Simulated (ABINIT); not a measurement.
# Band structure of LiBr

LiBr (space group Fm3̄m, No. 225); a = 5.501 Å. The bands below were computed with PBE in ABINIT (a plane-wave cutoff of 898 eV). Dots are the computed points. Zero is the top of the valence band.

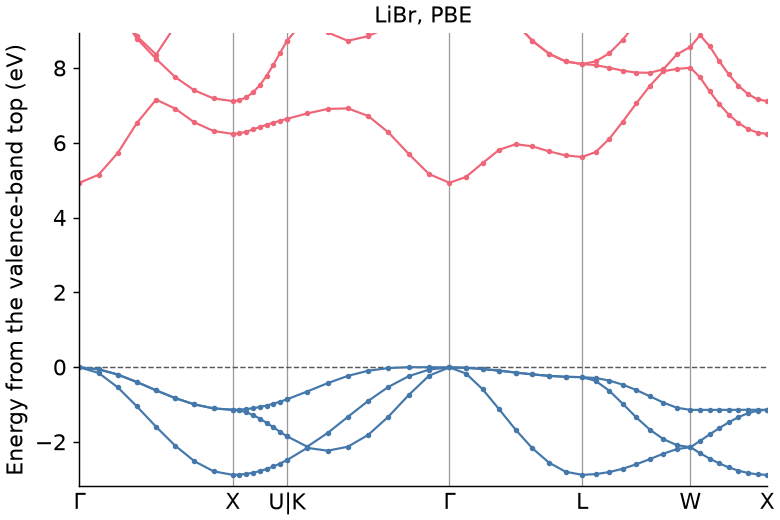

## Questions

1. Where on the path is the highest filled state?
2. Where is the bottom of the conduction band?
3. Is the gap on this path direct, and how large is it?

## Answers

1. Between Γ and K (about 25 % of the way from Γ).
2. At Γ.
3. It is indirect, but only by 5 meV: 4.93 eV.

Gaps from PBE tend to fall short of measured ones, often by a third or more. The run leaves out spin–orbit coupling, which splits some of these bands by up to a few tenths of an eV.

Measured cost of this study's runs, whether or not they are used above (ABINIT, PBE, LiBr, 2 atoms, cutoff 33 Ha), all on 1 thread of Arm Neoverse V2, shared host:

| run | k-mesh | wall time |
| --- | --- | --- |
| SCF | 6×6×6 | 11 s |
| bands | – | 16 s |

Each time is that of one step. Some steps read the files of earlier runs, which need not all be listed here.
